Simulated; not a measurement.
Ir: geometry relaxation

The run: geometry relaxation of Ir (1 atom in the cell). Method and program: DFT LDA, scalar-relativistic, plane waves, PAW, no spin polarisation.

The structure derives from an entry of the Crystallography Open Database. It belongs to a series of runs on one base structure; here: relaxed at 35 GPa. Figures and captions count atoms from 1; the log counts them from 0 in places.

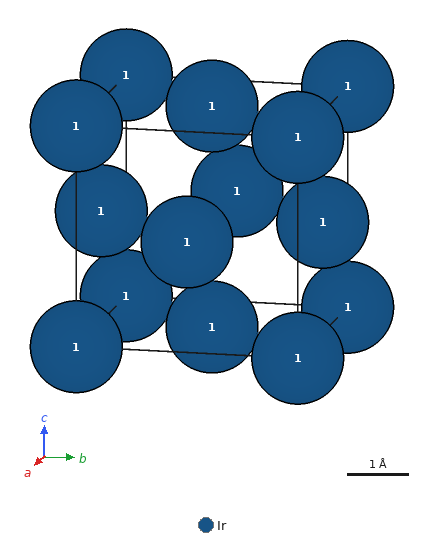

Figure 1. The structure as given in the input (spheres-only view of the cell 4 times as large as that of the calculation, set on its symmetry axes, seen slightly off an axis; atoms are numbered from 1 in the order of the input).

### Input
```yaml
crystal:
  lattice:
    - [0.0, 1.8808422904, 1.8808422904]
    - [1.8808422904, 0.0, 1.8808422904]
    - [1.8808422904, 1.8808422904, 0.0]
  atoms:
    - { symbol: Ir, position: [0.0, 0.0, 0.0] }
basis:
  ecutwfc: 420
kpoints:
  mp_grid: { grid: [20, 20, 20] }
hamiltonian:
  xc: lda
scf:
  occupations: { method: fermi_dirac, width: 0.15 }
output:
  forces: true
  stress: true
  eigenvalues: true
relax:
  adjacent_minimum: "off"
  f_tol: 0.001
  max_steps: 60
  cell: { stress_tol: 0.02, p_target: 35.0 }
```

Machine: 1 thread of Intel Xeon (Granite Rapids), 32 GiB of memory available, shared host.

Launch command:
```bash
dft run input.yaml --threads 1 --pin off --max-ram 3072MiB --backend cpu --events-out ev --progress --plain --runs-dir out
```

### Log
```
Engine: dft, x86_64-unknown-linux-gnu
Pseudopotentials: kind: paw
Pseudopotential: Ir, paw, valence charge 17, recommended cutoff 420 eV (normal), Ir.paw
Functional definition: SPW92
  exchange = slater_x
  correlation = pw_c
Crystal: 1 atoms, lattice volume = 13.307 Å³
Basis set: ecut = 420 eV, 259 PW (Γ)
Bands: 13, of which v1, the nominal top of the filled ones, is band 9 counted from 1 (8 counted from 0)
Symmetry: 48 space group operations
Space group: Fm-3m (ITA 225), of the structure as read, at distance tolerance 2.4e-5 Å
k-points: 256 of 8000
Non-local potential: Ir, projectors of the file, l = 0: 3, l = 1: 2, l = 2: 2, l = 3: 1
PAW form: soft (Blöchl's): semilocal exchange-correlation on the pseudo side does not see the compensation charge
PAW frozen core: Ir, regenerated for the run's functional, and the local potential with it (the file was generated under x = pbe(κ = 0.804, μ = 0.2195149727645171), c = pbe(β = 0.06672455060314922))
PAW one-centre angular grid: Ir, 590 points (default); XC on 64 Gauss nodes
Initial density: superposition of atomic densities (neutral atoms: chi_scale 0, normalization atom), corrected by the library's trained network
Initial wavefunctions: pseudopotential atomic-orbital guess
Functional: x = slater, c = lda
SCF iter   1: F=—  HF=-11663.397792 eV  |F-HF|=—  |Δ(HF+E_count)|=         —  Δρ=6.78e-3  dr2=1.27e-3  ethr=1.77e-3  ⟨swp⟩=5.0  Hψ=16442  notcnv=0
preconditioner: auto → none  [metal: Δε(μ)=0.019 eV  Ē_g=14.993 eV  σ=0.150 eV  W_gap=0.03  n_scr=0 (ndim 8)  ℏωp=30.5 eV  f_vac=0.000  D(μ)=0.78/eV (n_scr^D=8)]
SCF iter   2: F=—  HF=-11663.397660 eV  |F-HF|=—  |Δ(HF+E_count)|=   1.32e-4  Δρ=3.33e-3  dr2=2.56e-4  ethr=7.45e-6  ⟨swp⟩=2.1  Hψ=6134  notcnv=0
SCF iter   3: F=—  HF=-11663.397730 eV  |F-HF|=—  |Δ(HF+E_count)|=   7.08e-5  Δρ=5.06e-4  dr2=2.51e-5  ethr=1.51e-6  ⟨swp⟩=2.0  Hψ=4507  notcnv=0
SCF iter   4: F=—  HF=-11663.397720 eV  |F-HF|=—  |Δ(HF+E_count)|=   1.05e-5  Δρ=1.04e-4  dr2=4.24e-7  ethr=1.48e-7  ⟨swp⟩=2.3  Hψ=4754  notcnv=0
iter 5 did not close the SCF: its close was put off for the readings that it lacked (scf_convergence_deferred on its scf_iter line)
SCF iter   5: F=-11663.397720 eV  HF=-11663.397720 eV  |F-HF|=4.22e-9  |Δ(HF+E_count)|=   6.20e-9  Δρ=1.80e-5  dr2=8.01e-9  ethr=2.49e-9  ⟨swp⟩=1.9  Hψ=4371  notcnv=0
SCF iter   6: F=-11663.397720 eV  HF=-11663.397720 eV  |F-HF|=1.35e-10  |Δ(HF+E_count)|=   4.83e-9  Δρ=1.88e-6  dr2=2.40e-10  ethr=4.71e-11  ⟨swp⟩=2.0  Hψ=9915  notcnv=0
SCF 1 converged in 6 iterations: F = -11663.397720 eV  dr2 = 2.40e-10
  greatest PAW one-centre occupation: 1.000 electrons in one spin orbital (limit 2), on the Ir atom at site 0 (counted from 0), in its partial waves of l = 0
relax step   1: F+E_penalty+E_count = -11663.39771989 eV  Δ(F+E_penalty+E_count) = +0.000e0 eV  max|allowed force component| = 0.000e0 eV/Å  Δτ_max = 0.0000 Å  P = +18.015 GPa  Ω = 13.307 Å³  (6 SCF iters, dr2 threshold 1.00e-7 eV, accepted)
Crystal: 1 atoms, lattice volume = 12.063 Å³
Initial density: handed on by an earlier stage of this run
Initial wavefunctions: those handed on with the density
iter 1 solved again at ethr=2.86e-6 eV; its pass at ethr=3.10e-3 eV (dr2=4.86e-4 eV) is discarded
SCF iter   1: F=—  HF=-11663.043554 eV  |F-HF|=—  |Δ(HF+E_count)|=         —  Δρ=4.03e-3  dr2=4.52e-4  ethr=2.86e-6  ⟨swp⟩=1.9  Hψ=24877  notcnv=0
preconditioner: auto → none  [metal: Δε(μ)=0.009 eV  Ē_g=16.295 eV  σ=0.150 eV  W_gap=0.02  n_scr=0 (ndim 8)  ℏωp=32.1 eV  f_vac=0.000  D(μ)=0.63/eV (n_scr^D=8)]
SCF iter   2: F=—  HF=-11663.044045 eV  |F-HF|=—  |Δ(HF+E_count)|=   4.92e-4  Δρ=1.95e-3  dr2=1.03e-4  ethr=2.66e-6  ⟨swp⟩=1.0  Hψ=3328  notcnv=0
SCF iter   3: F=—  HF=-11663.044217 eV  |F-HF|=—  |Δ(HF+E_count)|=   1.72e-4  Δρ=1.38e-4  dr2=1.86e-6  ethr=6.08e-7  ⟨swp⟩=1.0  Hψ=3328  notcnv=0
SCF iter   4: F=—  HF=-11663.044212 eV  |F-HF|=—  |Δ(HF+E_count)|=   5.07e-6  Δρ=2.33e-5  dr2=2.43e-8  ethr=5.88e-10  ⟨swp⟩=3.0  Hψ=14035  notcnv=0
SCF iter   5: F=-11663.044212 eV  HF=-11663.044212 eV  |F-HF|=4.20e-10  |Δ(HF+E_count)|=   7.69e-9  Δρ=3.85e-6  dr2=1.02e-9  ethr=1.43e-10  ⟨swp⟩=2.0  Hψ=9906  notcnv=0
SCF 2 converged in 5 iterations: F = -11663.044212 eV  dr2 = 1.02e-9
relax step   2: F+E_penalty+E_count = -11663.04421233 eV  Δ(F+E_penalty+E_count) = +3.535e-1 eV  max|allowed force component| = 0.000e0 eV/Å  Δτ_max = 0.0000 Å  P = +78.549 GPa  Ω = 12.063 Å³  energy of the carried Pulay correction = +4.135e-4 eV  (5 SCF iters, dr2 threshold 1.00e-7 eV, rejected (line search))
Crystal: 1 atoms, lattice volume = 12.933 Å³
iter 1 solved again at ethr=1.61e-6 eV; its pass at ethr=3.10e-3 eV (dr2=2.73e-4 eV) is discarded
SCF iter   1: F=—  HF=-11663.338454 eV  |F-HF|=—  |Δ(HF+E_count)|=         —  Δρ=2.89e-3  dr2=2.59e-4  ethr=1.61e-6  ⟨swp⟩=1.5  Hψ=24529  notcnv=0
preconditioner: auto → none  [metal: Δε(μ)=0.019 eV  Ē_g=15.360 eV  σ=0.150 eV  W_gap=0.03  n_scr=0 (ndim 8)  ℏωp=31.0 eV  f_vac=0.000  D(μ)=0.73/eV (n_scr^D=8)]
SCF iter   2: F=—  HF=-11663.338717 eV  |F-HF|=—  |Δ(HF+E_count)|=   2.63e-4  Δρ=1.39e-3  dr2=5.81e-5  ethr=1.53e-6  ⟨swp⟩=1.0  Hψ=3328  notcnv=0
SCF iter   3: F=—  HF=-11663.338810 eV  |F-HF|=—  |Δ(HF+E_count)|=   9.33e-5  Δρ=9.62e-5  dr2=1.04e-6  ethr=3.42e-7  ⟨swp⟩=1.0  Hψ=3332  notcnv=0
SCF iter   4: F=—  HF=-11663.338808 eV  |F-HF|=—  |Δ(HF+E_count)|=   1.56e-6  Δρ=2.21e-5  dr2=1.75e-8  ethr=6.09e-9  ⟨swp⟩=2.2  Hψ=5178  notcnv=0
SCF iter   5: F=—  HF=-11663.338808 eV  |F-HF|=—  |Δ(HF+E_count)|=  6.78e-10  Δρ=1.92e-6  dr2=1.95e-10  ethr=1.03e-10  ⟨swp⟩=2.3  Hψ=5493  notcnv=0
SCF iter   6: F=—  HF=-11663.338808 eV  |F-HF|=—  |Δ(HF+E_count)|=  2.36e-11  Δρ=2.22e-7  dr2=3.56e-12  ethr=1.15e-12  ⟨swp⟩=1.6  Hψ=4457  notcnv=0
SCF iter   7: F=-11663.338808 eV  HF=-11663.338808 eV  |F-HF|=5.46e-12  |Δ(HF+E_count)|=  1.82e-12  Δρ=1.42e-8  dr2=7.22e-15  ethr=1.00e-12  ⟨swp⟩=4.2  Hψ=11220  notcnv=0
SCF 3 converged in 7 iterations: F = -11663.338808 eV  dr2 = 7.22e-15
relax step   3: F+E_penalty+E_count = -11663.33880826 eV  Δ(F+E_penalty+E_count) = +5.891e-2 eV  max|allowed force component| = 0.000e0 eV/Å  Δτ_max = 0.0000 Å  P = +32.939 GPa  Ω = 12.933 Å³  energy of the carried Pulay correction = +1.202e-4 eV  (7 SCF iters, accepted)
Crystal: 1 atoms, lattice volume = 12.886 Å³
iter 1 solved again at ethr=6.19e-9 eV; its pass at ethr=3.10e-3 eV (dr2=1.05e-6 eV) is discarded
SCF iter   1: F=—  HF=-11663.328921 eV  |F-HF|=—  |Δ(HF+E_count)|=         —  Δρ=1.49e-4  dr2=7.39e-7  ethr=6.19e-9  ⟨swp⟩=3.3  Hψ=22854  notcnv=0
preconditioner: auto → none  [metal: Δε(μ)=0.019 eV  Ē_g=15.406 eV  σ=0.150 eV  W_gap=0.03  n_scr=0 (ndim 8)  ℏωp=31.0 eV  f_vac=0.000  D(μ)=0.72/eV (n_scr^D=8)]
SCF iter   2: F=—  HF=-11663.328921 eV  |F-HF|=—  |Δ(HF+E_count)|=   5.78e-7  Δρ=7.25e-5  dr2=1.60e-7  ethr=4.35e-9  ⟨swp⟩=1.0  Hψ=3328  notcnv=0
SCF iter   3: F=-11663.328921 eV  HF=-11663.328921 eV  |F-HF|=1.60e-8  |Δ(HF+E_count)|=   2.21e-7  Δρ=1.28e-5  dr2=1.88e-8  ethr=5.88e-10  ⟨swp⟩=4.2  Hψ=10499  notcnv=0
SCF 4 converged in 3 iterations: F = -11663.328921 eV  dr2 = 1.88e-8
relax step   4: F+E_penalty+E_count = -11663.32892137 eV  Δ(F+E_penalty+E_count) = +9.887e-3 eV  max|allowed force component| = 0.000e0 eV/Å  Δτ_max = 0.0000 Å  P = +34.978 GPa  Ω = 12.886 Å³  energy of the carried Pulay correction = +1.355e-4 eV  (3 SCF iters, dr2 threshold 1.00e-7 eV, accepted)
iter 1 solved again at ethr=1.09e-10 eV; its pass at ethr=3.10e-3 eV (dr2=1.85e-8 eV) is discarded
SCF iter   1: F=—  HF=-11663.328811 eV  |F-HF|=—  |Δ(HF+E_count)|=         —  Δρ=1.31e-5  dr2=1.95e-8  ethr=1.09e-10  ⟨swp⟩=1.0  Hψ=18493  notcnv=0
preconditioner: auto → none  [metal: Δε(μ)=0.019 eV  Ē_g=15.407 eV  σ=0.150 eV  W_gap=0.03  n_scr=0 (ndim 8)  ℏωp=31.0 eV  f_vac=0.000  D(μ)=0.72/eV (n_scr^D=8)]
SCF iter   2: F=-11663.328811 eV  HF=-11663.328811 eV  |F-HF|=2.42e-10  |Δ(HF+E_count)|=   7.33e-9  Δρ=2.06e-6  dr2=1.50e-10  ethr=7.29e-12  ⟨swp⟩=3.0  Hψ=12950  notcnv=0
SCF 5 converged in 2 iterations: F = -11663.328811 eV  dr2 = 1.50e-10
relax step   5: F+E_penalty+E_count = -11663.32881054 eV  Δ(F+E_penalty+E_count) = +1.108e-4 eV  max|allowed force component| = 0.000e0 eV/Å  Δτ_max = 0.0000 Å  P = +35.000 GPa  Ω = 12.886 Å³  energy of the carried Pulay correction = +1.357e-4 eV  (2 SCF iters, dr2 threshold 1.24e-9 eV, accepted)
Initial wavefunctions: pseudopotential atomic-orbital guess (no wavefunctions were taken with the density)
iter 1 solved again at ethr=2.36e-8 eV; its pass at ethr=3.10e-3 eV (dr2=4.01e-6 eV) is discarded
SCF iter   1: F=—  HF=-11663.328644 eV  |F-HF|=—  |Δ(HF+E_count)|=         —  Δρ=8.86e-5  dr2=1.72e-7  ethr=2.36e-8  ⟨swp⟩=3.0  Hψ=25468  notcnv=0
SCF iter   2: F=—  HF=-11663.328643 eV  |F-HF|=—  |Δ(HF+E_count)|=   1.36e-6  Δρ=4.06e-5  dr2=3.15e-8  ethr=1.01e-9  ⟨swp⟩=2.0  Hψ=5505  notcnv=0
SCF iter   3: F=—  HF=-11663.328643 eV  |F-HF|=—  |Δ(HF+E_count)|=   7.71e-9  Δρ=5.71e-6  dr2=1.69e-9  ethr=1.85e-10  ⟨swp⟩=2.0  Hψ=3584  notcnv=0
SCF iter   4: F=—  HF=-11663.328643 eV  |F-HF|=—  |Δ(HF+E_count)|=  4.66e-10  Δρ=1.18e-6  dr2=3.45e-11  ethr=9.96e-12  ⟨swp⟩=2.4  Hψ=5448  notcnv=0
SCF iter   5: F=-11663.328643 eV  HF=-11663.328643 eV  |F-HF|=5.46e-12  |Δ(HF+E_count)|=  5.46e-12  Δρ=7.06e-8  dr2=1.50e-13  ethr=1.00e-12  ⟨swp⟩=3.8  Hψ=12624  notcnv=0
SCF 6 converged in 5 iterations: F = -11663.328643 eV  dr2 = 1.50e-13
relax step   6: F+E_penalty+E_count = -11663.32864298 eV  Δ(F+E_penalty+E_count) = +1.676e-4 eV  max|allowed force component| = 0.000e0 eV/Å  Δτ_max = 0.0000 Å  P = +35.024 GPa  Ω = 12.886 Å³  stress off target by 2.43e-2 GPa  SCF on the basis re-selected at this cell (its energy is not comparable with the rows above)  (5 SCF iters)
basis re-selected at this cell: Δ(F+E_penalty+E_count) = +1.676e-4 eV, ΔP = +0.025 GPa vs the last step (what re-selecting the basis moved, of the pressure what is left beyond the Pulay correction that the steps carried, after the strain that the cell walked since its last selection, with what the two solves' SCF thresholds leave and, on support functions, any second-order correction that the steps lacked; it is no measure of the basis error at this ecutwfc). This SCF's stress stands 2.43e-2 GPa from its target on what of the cell is left free (relax.cell.stress_tol is 2.00e-2 GPa) and its largest allowed force component is 0.00e0 eV/Å (relax.f_tol is 1.00e-3 eV/Å): not within both, so this SCF does not close the relaxation
iter 1 solved again at ethr=1.00e-12 eV; its pass at ethr=3.10e-3 eV (dr2=1.62e-10 eV) is discarded
SCF iter   1: F=—  HF=-11663.328766 eV  |F-HF|=—  |Δ(HF+E_count)|=         —  Δρ=1.86e-6  dr2=1.15e-10  ethr=1.00e-12  ⟨swp⟩=3.1  Hψ=22480  notcnv=0
SCF iter   2: F=-11663.328766 eV  HF=-11663.328766 eV  |F-HF|=2.91e-11  |Δ(HF+E_count)|=  8.91e-11  Δρ=9.05e-7  dr2=2.50e-11  ethr=1.00e-12  ⟨swp⟩=3.0  Hψ=7616  notcnv=0
SCF 7 converged in 2 iterations: F = -11663.328766 eV  dr2 = 2.50e-11
relax step   7: F+E_penalty+E_count = -11663.32876643 eV  Δ(F+E_penalty+E_count) = -1.234e-4 eV  max|allowed force component| = 0.000e0 eV/Å  Δτ_max = 0.0000 Å  P = +34.999 GPa  Ω = 12.886 Å³  energy of the carried Pulay correction = -1.970e-7 eV  (2 SCF iters, dr2 threshold 1.48e-9 eV, accepted)
iter 1 solved again at ethr=2.55e-8 eV; its pass at ethr=3.10e-3 eV (dr2=4.33e-6 eV) is discarded
SCF iter   1: F=—  HF=-11663.328766 eV  |F-HF|=—  |Δ(HF+E_count)|=         —  Δρ=9.15e-7  dr2=2.49e-11  ethr=2.55e-8  ⟨swp⟩=3.0  Hψ=25469  notcnv=0
eigensolver tolerance schedule: the retry pair's looser diagonalisation over-reported the residual by 174147.99 of it (diagonalisation noise at an unbounded share of the residual, at the tolerance the schedule requests for it); recorded, not acted on — ethr = c·dr2/N_el stays at c = 1.0e-1
SCF iter   2: F=—  HF=-11663.328766 eV  |F-HF|=—  |Δ(HF+E_count)|=   2.80e-7  Δρ=4.53e-7  dr2=7.27e-12  ethr=1.00e-12  ⟨swp⟩=2.8  Hψ=6241  notcnv=0
SCF iter   3: F=—  HF=-11663.328766 eV  |F-HF|=—  |Δ(HF+E_count)|=  1.46e-11  Δρ=1.62e-7  dr2=3.18e-12  ethr=1.00e-12  ⟨swp⟩=1.0  Hψ=3328  notcnv=0
SCF iter   4: F=-11663.328766 eV  HF=-11663.328766 eV  |F-HF|=1.82e-12  |Δ(HF+E_count)|=    0.00e0  Δρ=2.44e-8  dr2=4.02e-14  ethr=1.00e-12  ⟨swp⟩=4.2  Hψ=11033  notcnv=0
SCF 8 converged in 4 iterations: F = -11663.328766 eV  dr2 = 4.02e-14
relax step   8: F+E_penalty+E_count = -11663.32876643 eV  Δ(F+E_penalty+E_count) = -3.638e-12 eV  max|allowed force component| = 0.000e0 eV/Å  Δτ_max = 0.0000 Å  P = +34.999 GPa  Ω = 12.886 Å³  stress off target by 6.08e-4 GPa  SCF on the basis re-selected at this cell (its energy is not comparable with the rows above)  (4 SCF iters)
```

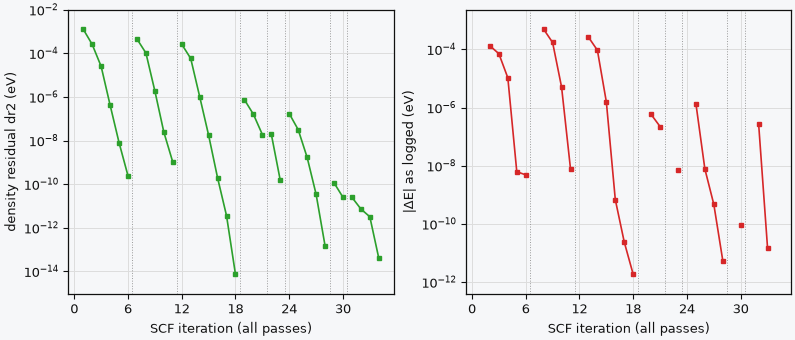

Figure 2. Convergence of the self-consistent field: density residual dr2 and size of the energy change against the SCF iteration. The dotted lines part the SCF passes of the relaxation: geometry steps, rejected trials and re-solves on a re-selected basis. The 8 passes take 2 to 7 iterations each, 34 in all.

```
basis re-selected at this cell: Δ(F+E_penalty+E_count) = -3.638e-12 eV, ΔP = +0.000 GPa vs the last step (what re-selecting the basis moved, of the pressure what is left beyond the Pulay correction that the steps carried, after the strain that the cell walked since its last selection, with what the two solves' SCF thresholds leave and, on support functions, any second-order correction that the steps lacked; it is no measure of the basis error at this ecutwfc). This SCF's stress stands 6.08e-4 GPa from its target on what of the cell is left free (relax.cell.stress_tol is 2.00e-2 GPa) and its largest allowed force component is 0.00e0 eV/Å (relax.f_tol is 1.00e-3 eV/Å): within both
SCF converged after 4 iterations
Free energy (F): -11663.328766 eV
Harris-Foulkes:  -11663.328766 eV  (|F-HF|=1.82e-12)
Internal energy: -11663.272819 eV  (E = F + TS)
E sigma→0 (E₀):  -11663.300793 eV
Entropy (-TS):   -0.055948 eV (-55.948 meV/atom)
Fermi energy:    28.591574 eV
--- Per-component energies (eV) ---
  E_band       = -42.548336
  E_kinetic    = 628.666897
  E_local      = -963.791087  (includes V_loc(G=0)·N_el)
  E_nonlocal   = 80.206266
  E_hartree    = 376.898805
  E_xc         = -268.472529
  E_vxc        = -302.553585  (∫ρ·V_xc dr)
  E_paw        = -8953.796259  (= ΣΔE_a)
  E_vpaw       = -238.874486  (= ΣTr[D̂ρ^β])
  E_aug_tail   = 0.000054  (compensation charges beyond the density's cutoff)
  E_ewald      = -2563.396570
  E_core_change = 0.411602  (= ΣΔE_core)
  E_smearing   = -0.055948  (= −TS)
  E_closure    = -0.000000  (closes the sum)
  Σ components = -11663.328766   (vs F -11663.328766, Δ=0.00e0)
--- Forces (eV/Å), atoms counted from 1 ---
  atom   1  Ir    -0.00000000    -0.00000000     0.00000000
  max |Σ_I F_I| component: 8.22e-32 eV/Å
--- Stress (GPa, compression-positive) ---
       34.999392      -0.000000      -0.000000
       -0.000000      34.999392      -0.000000
       -0.000000      -0.000000      34.999392
  P = ⅓ Tr σ = 34.9994 GPa (349.994 kbar)
--- Band table (eV; the first three rows and the last of 256) ---
  k-point 0: bands = ["-64.6106", "-20.9061", "-20.9061", "-20.9061", "16.4615", "24.1260", "24.1260", "24.1260", "27.2733", "27.2733", "41.9592", "47.9526", "47.9526"]
  k-point 1: bands = ["-64.6082", "-20.9345", "-20.9099", "-20.9099", "16.5864", "24.0547", "24.1816", "24.1816", "27.2330", "27.2330", "42.1835", "47.4020", "48.1661"]
  k-point 2: bands = ["-64.6009", "-21.0166", "-20.9208", "-20.9208", "16.9490", "23.8678", "24.3318", "24.3318", "27.1377", "27.1377", "42.8112", "46.2311", "48.7923"]
  k-point 255: bands = ["-64.4746", "-21.6325", "-21.6325", "-21.3238", "21.4343", "23.0538", "23.0538", "26.4960", "30.4049", "37.5738", "38.3572", "38.3572", "43.0615"]
--- Relaxed structure (6 steps of the walk, 5 accepted, 2 SCFs on fresh bases) ---
  F+E_penalty+E_count = -11663.32876643 eV   max|allowed force component| = 0.000e0 eV/Å   (the final SCF, on the basis selected at the relaxed cell)
  cell:  # Å, volume = 12.8864 Å³
    - [-3.024879191265863e-34, 1.8608018443586114, 1.8608018443586114]
    - [1.8608018443586114, 2.871119134346583e-35, 1.8608018443586114]
    - [1.8608018443586114, 1.8608018443586114, -4.8406034312508105e-34]
  atoms:
    - { symbol: Ir, position: [0.0, 0.0, 0.0] }
```

### Trajectory as extended XYZ (Å, eV, eV/Å), 8 frames, from step=1 to step=8
```
1
Lattice="0.0000 1.8808 1.8808 1.8808 0.0000 1.8808 1.8808 1.8808 0.0000" Properties=species:S:1:pos:R:3:forces:R:3 step=1 energy=-11663.39772 pressure_GPa=18.02
Ir    0.0000    0.0000    0.0000    0.0000   0.0000   0.0000
1
Lattice="0.0000 1.8203 1.8203 1.8203 0.0000 1.8203 1.8203 1.8203 0.0000" Properties=species:S:1:pos:R:3:forces:R:3 step=2 energy=-11663.04421 pressure_GPa=78.55 accepted=F
Ir    0.0000    0.0000    0.0000    0.0000   0.0000   0.0000
1
Lattice="0.0000 1.8630 1.8630 1.8630 0.0000 1.8630 1.8630 1.8630 0.0000" Properties=species:S:1:pos:R:3:forces:R:3 step=3 energy=-11663.33881 pressure_GPa=32.94
Ir    0.0000    0.0000    0.0000    0.0000   0.0000   0.0000
1
Lattice="0.0000 1.8608 1.8608 1.8608 0.0000 1.8608 1.8608 1.8608 0.0000" Properties=species:S:1:pos:R:3:forces:R:3 step=4 energy=-11663.32892 pressure_GPa=34.98
Ir    0.0000    0.0000    0.0000    0.0000   0.0000   0.0000
1
Lattice="0.0000 1.8608 1.8608 1.8608 0.0000 1.8608 1.8608 1.8608 0.0000" Properties=species:S:1:pos:R:3:forces:R:3 step=5 energy=-11663.32881 pressure_GPa=35.00
Ir    0.0000    0.0000    0.0000    0.0000   0.0000   0.0000
1
Lattice="0.0000 1.8608 1.8608 1.8608 0.0000 1.8608 1.8608 1.8608 0.0000" Properties=species:S:1:pos:R:3:forces:R:3 step=6 energy=-11663.32864 pressure_GPa=35.02
Ir    0.0000    0.0000    0.0000    0.0000   0.0000   0.0000
1
Lattice="0.0000 1.8608 1.8608 1.8608 0.0000 1.8608 1.8608 1.8608 0.0000" Properties=species:S:1:pos:R:3:forces:R:3 step=7 energy=-11663.32877 pressure_GPa=35.00
Ir    0.0000    0.0000    0.0000    0.0000   0.0000   0.0000
1
Lattice="0.0000 1.8608 1.8608 1.8608 0.0000 1.8608 1.8608 1.8608 0.0000" Properties=species:S:1:pos:R:3:forces:R:3 step=8 energy=-11663.32877 pressure_GPa=35.00
Ir    0.0000    0.0000    0.0000    0.0000   0.0000   0.0000
```

### Key numbers

- outcome: converged
- space group (tolerance 0.01 Å): Fm-3m (225)
- electrons treated: 17
- free energy: −11663.3288 eV
- Fermi energy: 28.592 eV
- gap on the k-point mesh: none (metallic)
- pressure: 35.00 GPa
- final volume: 12.89 Å³
- largest force (length of the vector) at the end: under 0.001 eV/Å
- final cell: a = 2.632 Å, b = 2.632 Å, c = 2.632 Å, α = 60.00°, β = 60.00°, γ = 60.00°
- wall time: 10 s
- peak memory: 0.37 GiB

### Notes

Results for this metal are sensitive to the k-point mesh. Spin–orbit coupling is left out, which matters for Ir. The cell was relaxed to the target pressure of the input; what is minimised is then the enthalpy E + pV.
